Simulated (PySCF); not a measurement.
# C6H6: electronic structure in real space

For C6H6, the scripts below compute its lowest excited states and see where an electron leaves and enters.

The runs use PySCF 2.14.0; levels as typed in each script, gas phase, geometry from GFN2-xTB.

## Step 1: The starting structure

12 atoms, charge 0, spin multiplicity 1.

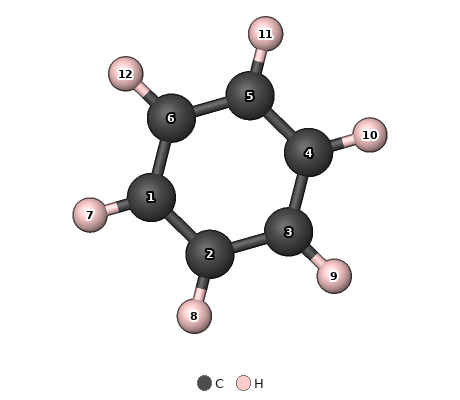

The geometry (carbon dark grey, hydrogen pink); atoms are numbered from 1 in the order of the file.

Coordinates:

```mol
C6H6
  3D, bonds by distance, orders not assigned

 12 12  0  0  0  0  0  0  0  0999 V2000
    1.3374    0.3584    0.0000 C   0  0
    0.3583    1.3374    0.0000 C   0  0
   -0.9791    0.9790    0.0000 C   0  0
   -1.3374   -0.3584    0.0000 C   0  0
   -0.3583   -1.3374    0.0000 C   0  0
    0.9791   -0.9790    0.0000 C   0  0
    2.3811    0.6381    0.0000 H   0  0
    0.6379    2.3811    0.0000 H   0  0
   -1.7431    1.7430    0.0000 H   0  0
   -2.3811   -0.6381    0.0000 H   0  0
   -0.6380   -2.3811    0.0000 H   0  0
    1.7432   -1.7430    0.0000 H   0  0
  1  2  8  0
  2  3  8  0
  3  4  8  0
  4  5  8  0
  5  6  8  0
  1  7  8  0
  2  8  8  0
  3  9  8  0
  4 10  8  0
  5 11  8  0
  6 12  8  0
  1  6  8  0
M  END
```

## Step 2: Excited states (PBE0/6-311+g**)

Input file input.py:

```python
import numpy as np
from pyscf import gto, scf, dft, tdscf
from pyscf.scf import atom_ks, atom_hf
from scipy.linalg import block_diag

def solve(mol, dm0=None, hcore=None):
    mf = (dft.UKS if mol.spin else dft.RKS)(mol, xc='pbe0')
    mf.grids.level = 3
    mf = mf.density_fit(auxbasis='def2-universal-jkfit')
    mf.conv_tol, mf.max_cycle = 1e-8, 80
    if hcore is not None:
        mf.get_hcore = lambda *args: hcore
    mf.kernel(dm0)
    if not mf.converged:
        mf = mf.newton().run(mf.mo_coeff, mf.mo_occ, max_cycle=30)
    assert mf.converged, 'SCF not converged'
    return mf

mol = gto.M(atom='''
C      1.33740     0.35839     0.00000
C      0.35832     1.33742     0.00000
C     -0.97909     0.97902     0.00000
C     -1.33741    -0.35840     0.00000
C     -0.35833    -1.33743     0.00000
C      0.97911    -0.97900     0.00000
H      2.38105     0.63806     0.00000
H      0.63794     2.38108     0.00000
H     -1.74312     1.74301     0.00000
H     -2.38106    -0.63807     0.00000
H     -0.63795    -2.38109     0.00000
H      1.74317    -1.74296     0.00000
''', basis='6-311+g**', charge=0, spin=0, verbose=4)
mf = solve(mol)
td = mf.TDDFT()
td.nstates, td.singlet, td.conv_tol = 5, True, 1e-5
td.kernel()
td.analyze()
x, y = np.array([p[0] for p in td.xy]), np.array([p[1] + 0 * p[0] for p in td.xy])
f, mu = td.oscillator_strength(), td.transition_dipole()
nto = [td.get_nto(state=i + 1, verbose=4) for i in range(len(td.e))]
# spherically averaged free atoms, for the promolecule
atm = atom_ks.get_atm_nrks(mol, xc='pbe0')
pro = block_diag(*[(atm[a[0]][2] * atm[a[0]][3]) @ atm[a[0]][2].T for a in mol._atom])
np.savez('result.npz', e=td.e, f=f, ok=td.converged, w=[n[0] for n in nto], nto=[n[1] for n in nto], x=x, y=y, c=mf.mo_coeff, occ=mf.mo_occ, eps=mf.mo_energy, pro=pro, mu=mu)
```

Command:

```sh
$ OMP_NUM_THREADS=1 python input.py
```

Log:

```text
[ENV] PYSCF_TMPDIR <dir>
[ENV] PYSCF_MAX_MEMORY 1375
[INPUT] verbose = 4
[INPUT] num. atoms = 12
[INPUT] num. electrons = 42
[INPUT] charge = 0
[INPUT] spin (= nelec alpha-beta = 2S) = 0
[INPUT] symmetry False subgroup None
[INPUT] Mole.unit = angstrom
[INPUT] Symbol           X                Y                Z      unit          X                Y                Z       unit  Magmom
[INPUT]  1 C      1.337400000000   0.358390000000   0.000000000000 AA    2.527319718993   0.677258945783   0.000000000000 Bohr   0.0
[INPUT]  2 C      0.358320000000   1.337420000000   0.000000000000 AA    0.677126664954   2.527357513516   0.000000000000 Bohr   0.0
[INPUT]  3 C     -0.979090000000   0.979020000000   0.000000000000 AA   -1.850211951300   1.850079670472   0.000000000000 Bohr   0.0
[INPUT]  4 C     -1.337410000000  -0.358400000000   0.000000000000 AA   -2.527338616255  -0.677277843044   0.000000000000 Bohr   0.0
[INPUT]  5 C     -0.358330000000  -1.337430000000   0.000000000000 AA   -0.677145562215  -2.527376410777   0.000000000000 Bohr   0.0
[INPUT]  6 C      0.979110000000  -0.979000000000   0.000000000000 AA    1.850249745823  -1.850041875949   0.000000000000 Bohr   0.0
[INPUT]  7 H      2.381050000000   0.638060000000   0.000000000000 AA    4.499532388896   1.205758651040   0.000000000000 Bohr   0.0
[INPUT]  8 H      0.637940000000   2.381080000000   0.000000000000 AA    1.205531883905   4.499589080679   0.000000000000 Bohr   0.0
[INPUT]  9 H     -1.743120000000   1.743010000000   0.000000000000 AA   -3.294019402252   3.293811532378   0.000000000000 Bohr   0.0
[INPUT] 10 H     -2.381060000000  -0.638070000000   0.000000000000 AA   -4.499551286157  -1.205777548301   0.000000000000 Bohr   0.0
[INPUT] 11 H     -0.637950000000  -2.381090000000   0.000000000000 AA   -1.205550781166  -4.499607977941   0.000000000000 Bohr   0.0
[INPUT] 12 H      1.743170000000  -1.742960000000   0.000000000000 AA    3.294113888558  -3.293717046072   0.000000000000 Bohr   0.0

nuclear repulsion = 204.870343535948
number of shells = 84
number of NR pGTOs = 258
number of NR cGTOs = 168
basis = 6-311+g**
ecp = {}

******** <class 'pyscf.df.df_jk.DFRKS'> ********
method = DFRKS
initial guess = minao
damping factor = 0
level_shift factor = 0
DIIS = <class 'pyscf.scf.diis.CDIIS'>
diis_start_cycle = 1
diis_space = 8
diis_damp = 0
SCF conv_tol = 1e-08
SCF conv_tol_grad = None
SCF max_cycles = 80
direct_scf = False
XC library pyscf.dft.libxc version 7.0.0
    S. Lehtola, C. Steigemann, M. J.T. Oliveira, and M. A.L. Marques.,  SoftwareX 7, 1–5 (2018)
XC functionals = pbe0
    C. Adamo and V. Barone.,  J. Chem. Phys. 110, 6158 (1999)
    M. Ernzerhof and G. E. Scuseria.,  J. Chem. Phys. 110, 5029 (1999)
radial grids:
    Treutler-Ahlrichs [JCP 102, 346 (1995); DOI:10.1063/1.469408] (M4) radial grids

becke partition: Becke, JCP 88, 2547 (1988); DOI:10.1063/1.454033
pruning grids: <function nwchem_prune at 0x73a404b7dee0>
grids dens level: 3
symmetrized grids: False
atomic radii adjust function: <function treutler_atomic_radii_adjust at 0x73a404b7e3e0>
small_rho_cutoff = 0
Set gradient conv threshold to 0.0001
Initial guess from minao.
tot grids = 143560
******** <class 'pyscf.df.df.DF'> ********
auxbasis = def2-universal-jkfit
init E= -232.998589457016
  HOMO = -0.307404540783388  LUMO = -0.0868138928631211  gap/eV = 6.00258
cycle= 1 E= -231.986077312601  delta_E= 1.01  |g|= 0.339  |ddm|= 3.76
  HOMO = -0.213272904199162  LUMO = 0.0230399904464806  gap/eV = 6.43040
cycle= 2 E= -231.98272116933  delta_E= 0.00336  |g|= 0.372  |ddm|= 0.676
  HOMO = -0.269697703672417  LUMO = -0.00800622697369179  gap/eV = 7.12099
cycle= 3 E= -232.019442144468  delta_E= -0.0367  |g|= 0.0196  |ddm|= 0.363
  HOMO = -0.269905269962374  LUMO = -0.00866712050700264  gap/eV = 7.10865
cycle= 4 E= -232.019518866228  delta_E= -7.67e-05  |g|= 0.00545  |ddm|= 0.0253
  HOMO = -0.269455748126282  LUMO = -0.00813913764856059  gap/eV = 7.11079
cycle= 5 E= -232.019525562509  delta_E= -6.7e-06  |g|= 0.000234  |ddm|= 0.0065
  HOMO = -0.269428597004141  LUMO = -0.00812049561118919  gap/eV = 7.11056
cycle= 6 E= -232.019525576505  delta_E= -1.4e-08  |g|= 4.22e-05  |ddm|= 0.00079
  HOMO = -0.269427474736231  LUMO = -0.00811978598565294  gap/eV = 7.11054
cycle= 7 E= -232.019525576554  delta_E= -4.91e-11  |g|= 4.09e-05  |ddm|= 8.76e-05
  HOMO = -0.269427434618723  LUMO = -0.0081197881981815  gap/eV = 7.11054
Extra cycle  E= -232.019525575426  delta_E= 1.13e-09  |g|= 7.47e-05  |ddm|= 9.96e-05
converged SCF energy = -232.019525575426

******** <class 'pyscf.tdscf.rks.TDDFT'> for <class 'pyscf.df.df_jk.DFRKS'> ********
nstates = 5 singlet
deg_eia_thresh = 1.000e-03
wfnsym = None
conv_tol = 1e-05
eigh lindep = 1e-12
eigh level_shift = 0
eigh max_cycle = 100

Excitation energies (eV)
[5.56421856 6.23392212 6.63446462 6.63474019 7.141663  ]

** Singlet excitation energies and oscillator strengths **
Excited State   1:      5.56422 eV    222.82 nm  f=0.0000
      20 -> 22        0.48625
      20 -> 23       -0.11403
      21 -> 22        0.11406
      21 -> 23        0.48624
Excited State   2:      6.23392 eV    198.89 nm  f=0.0000
      20 -> 22       -0.11374
      20 -> 23       -0.48478
      21 -> 22        0.48504
      21 -> 23       -0.11373
Excited State   3:      6.63446 eV    186.88 nm  f=0.0000
      21 -> 24        0.70313
Excited State   4:      6.63474 eV    186.87 nm  f=0.0000
      20 -> 24       -0.70313
Excited State   5:      7.14166 eV    173.61 nm  f=0.6118
      20 -> 22       -0.45416
      20 -> 23        0.16861
      20 -> 29        0.14166
      21 -> 22        0.16851
      21 -> 23        0.45418

** Transition electric dipole moments (AU) **
state          X           Y           Z        Dip. S.      Osc.
  1         0.0001      0.0000      0.0000      0.0000      0.0000
  2         0.0004      0.0004     -0.0000      0.0000      0.0000
  3        -0.0000     -0.0000     -0.0000      0.0000      0.0000
  4         0.0000      0.0000      0.0000      0.0000      0.0000
  5         1.6955     -0.7886      0.0000      3.4967      0.6118

** Transition velocity dipole moments (imaginary part, AU) **
state          X           Y           Z        Dip. S.      Osc.
  1         0.0000      0.0000      0.0000      0.0000      0.0000
  2         0.0001      0.0001     -0.0000      0.0000      0.0000
  3        -0.0000     -0.0000     -0.0000      0.0000      0.0000
  4         0.0000      0.0000      0.0000      0.0000      0.0000
  5         0.4432     -0.2061     -0.0000      0.2389      0.6069

** Transition magnetic dipole moments (imaginary part, AU) **
state          X           Y           Z
  1        -0.0000     -0.0000     -0.0000
  2        -0.0000      0.0000      0.0001
  3        -0.6068      0.0949     -0.0000
  4        -0.0950     -0.6068      0.0000
  5         0.0000      0.0000     -0.0000
State 1: 5.56422 eV  NTO largest component 0.49914294164605244
    occ-NTO: 0.673635 (MO #20) + 0.739064 (MO #21)
    vir-NTO: 0.823951 (MO #22) + 0.565263 (MO #23)
State 2: 6.23392 eV  NTO largest component 0.49344612190437015
    occ-NTO: 0.989747 (MO #21)
    vir-NTO: 0.995814 (MO #22)
State 3: 6.63446 eV  NTO largest component 0.9961296101787402
    occ-NTO: 0.999086 (MO #21)
    vir-NTO: 0.997212 (MO #24)
State 4: 6.63474 eV  NTO largest component 0.9961280635503855
    occ-NTO: 0.999086 (MO #20)
    vir-NTO: 0.997212 (MO #24)
State 5: 7.14166 eV  NTO largest component 0.5056593713099136
    occ-NTO: 0.948917 (MO #20) + -0.315526 (MO #21)
    vir-NTO: 0.951240 (MO #22)
Spherically averaged atomic KS for {'C', 'H'}

******** <class 'pyscf.scf.atom_ks.AtomSphAverageRKS'> ********
method = AtomSphAverageRKS
initial guess = vsap
damping factor = 0
level_shift factor = 0
diis_start_cycle = 1
diis_space = 12
SCF conv_tol = 1e-09
SCF conv_tol_grad = None
SCF max_cycles = 50
direct_scf = True
direct_scf_tol = 1e-13
XC library pyscf.dft.libxc version 7.0.0
    S. Lehtola, C. Steigemann, M. J.T. Oliveira, and M. A.L. Marques.,  SoftwareX 7, 1–5 (2018)
XC functionals = pbe0
    C. Adamo and V. Barone.,  J. Chem. Phys. 110, 6158 (1999)
    M. Ernzerhof and G. E. Scuseria.,  J. Chem. Phys. 110, 5029 (1999)
radial grids:
    Treutler-Ahlrichs [JCP 102, 346 (1995); DOI:10.1063/1.469408] (M4) radial grids

becke partition: Becke, JCP 88, 2547 (1988); DOI:10.1063/1.454033
pruning grids: <function nwchem_prune at 0x73a404b7dee0>
grids dens level: 3
symmetrized grids: False
atomic radii adjust function: <function treutler_atomic_radii_adjust at 0x73a404b7e3e0>
User specified grid scheme (100, 434)
small_rho_cutoff = 0
Set gradient conv threshold to 3.16228e-05
tot grids = 24752
init E= 167.26721216492
cycle= 1 E= 167.221354401495  delta_E= -0.0459  |g|=    0  |ddm|= 0.635
cycle= 2 E= 167.208496480607  delta_E= -0.0129  |g|=    0  |ddm|= 0.449
cycle= 3 E= 167.193204239908  delta_E= -0.0153  |g|=    0  |ddm|= 0.217
cycle= 4 E= 167.192911360188  delta_E= -0.000293  |g|=    0  |ddm|= 0.0627
cycle= 5 E= 167.192634357136  delta_E= -0.000277  |g|=    0  |ddm|= 0.0308
cycle= 6 E= 167.19262773286  delta_E= -6.62e-06  |g|=    0  |ddm|= 0.00926
cycle= 7 E= 167.192621619819  delta_E= -6.11e-06  |g|=    0  |ddm|= 0.0046
cycle= 8 E= 167.192621471026  delta_E= -1.49e-07  |g|=    0  |ddm|= 0.00138
cycle= 9 E= 167.192621334226  delta_E= -1.37e-07  |g|=    0  |ddm|= 0.00069
cycle= 10 E= 167.192621330887  delta_E= -3.34e-09  |g|=    0  |ddm|= 0.000207
cycle= 11 E= 167.19262132773  delta_E= -3.16e-09  |g|=    0  |ddm|= 7.35e-05
cycle= 12 E= 167.192621327678  delta_E= -5.16e-11  |g|=    0  |ddm|= 7.37e-06
Extra cycle  E= 167.192621327674  delta_E= -4.01e-12  |g|=    0  |ddm|= 7.13e-06
Atomic HF for atom  C  converged. SCF energy = 167.192621327674

******** <class 'pyscf.scf.atom_ks.AtomSphAverageRKS'> ********
method = AtomSphAverageRKS
initial guess = vsap
damping factor = 0
level_shift factor = 0
diis_start_cycle = 1
diis_space = 12
SCF conv_tol = 1e-09
SCF conv_tol_grad = None
SCF max_cycles = 50
direct_scf = True
direct_scf_tol = 1e-13
XC library pyscf.dft.libxc version 7.0.0
    S. Lehtola, C. Steigemann, M. J.T. Oliveira, and M. A.L. Marques.,  SoftwareX 7, 1–5 (2018)
XC functionals = pbe0
    C. Adamo and V. Barone.,  J. Chem. Phys. 110, 6158 (1999)
    M. Ernzerhof and G. E. Scuseria.,  J. Chem. Phys. 110, 5029 (1999)
radial grids:
    Treutler-Ahlrichs [JCP 102, 346 (1995); DOI:10.1063/1.469408] (M4) radial grids

becke partition: Becke, JCP 88, 2547 (1988); DOI:10.1063/1.454033
pruning grids: <function nwchem_prune at 0x73a404b7dee0>
grids dens level: 3
symmetrized grids: False
atomic radii adjust function: <function treutler_atomic_radii_adjust at 0x73a404b7e3e0>
User specified grid scheme (100, 434)
small_rho_cutoff = 0
Set gradient conv threshold to 3.16228e-05
tot grids = 26240
init E= 204.44565273891
cycle= 1 E= 204.434937627115  delta_E= -0.0107  |g|=    0  |ddm|= 0.281
cycle= 2 E= 204.434878908894  delta_E= -5.87e-05  |g|=    0  |ddm|= 0.0158
cycle= 3 E= 204.434878458729  delta_E= -4.5e-07  |g|=    0  |ddm|= 0.00176
cycle= 4 E= 204.434878455374  delta_E= -3.36e-09  |g|=    0  |ddm|= 0.000126
cycle= 5 E= 204.434878455354  delta_E= -2e-11  |g|=    0  |ddm|= 6.42e-06
Extra cycle  E= 204.434878455348  delta_E= -5.23e-12  |g|=    0  |ddm|= 5.9e-06
Atomic HF for atom  H  converged. SCF energy = 204.434878455348
```

Wall time 4.7 min (1 thread of AMD EPYC 9R45 (Zen 5), shared host); peak memory 0.93 GiB.

The free atoms at the end serve only for the promolecule density; their printed energies are not used.

## Step 3: Post-processing

Full linear response singlet states:

| state | energy (eV) | f | leading pair's weight |
| --- | --- | --- | --- |
| S1 | 5.56 | 0.000 | 0.50 |
| S2 | 6.23 | 0.000 | 0.49 |
| S3 | 6.63 | 0.000 | 1.00 |
| S4 | 6.63 | 0.000 | 1.00 |
| S5 | 7.14 | 0.612 | 0.51 |

(Continued in part 2 of 2.)
